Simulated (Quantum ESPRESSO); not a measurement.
# Pt: electrical resistivity against temperature

Pt, cubic, space group Fm3̄m (No. 225), a = 3.916 Å. Computed with PBEsol in Quantum ESPRESSO: phonons by linear response on 4 × 4 × 4 wavevectors and couplings interpolated to a 40 × 40 × 40 mesh.

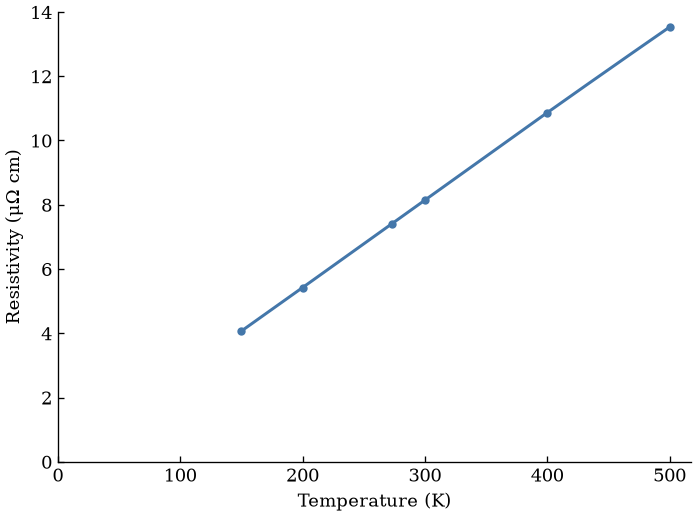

At 300 K scattering by phonons gives 8.15 μΩ cm. The measured resistivity of Pt is 10.8 μΩ cm, so the calculation is 25 % too low. Above room temperature the resistivity rises as T to the power 0.99, in proportion to T, as the number of phonons does. Impurities, defects and surfaces, which add to the resistivity of a real sample, are left out.

Spin–orbit coupling is left out; with Pt in the crystal it can change these values noticeably.

Wall times in the study that this comes from, which may hold more runs than are used here (PBEsol, Pt, 1 atom, cutoff 1142.9 eV), all on 8 MPI ranks of Arm Neoverse V2, shared host:

| program | run | k-mesh | q-mesh | fine q-mesh | dense mesh | wall time |
| --- | --- | --- | --- | --- | --- | --- |
| Quantum ESPRESSO's pw.x | SCF | 12×12×12 | – | – | – | 2.5 s |
| Quantum ESPRESSO's ph.x | phonons by linear response | 12×12×12 | 4×4×4 | – | – | 8.1 min |
| Quantum ESPRESSO's epw.x | resistivity from the Boltzmann equation | 8×8×8 | 4×4×4 | 20×20×20 | 40×40×40 | 17 min |

Each time is that of one step. Some steps read the files of earlier runs, which need not all be listed here.

[This study's Quantum ESPRESSO runs used version 7.5.]
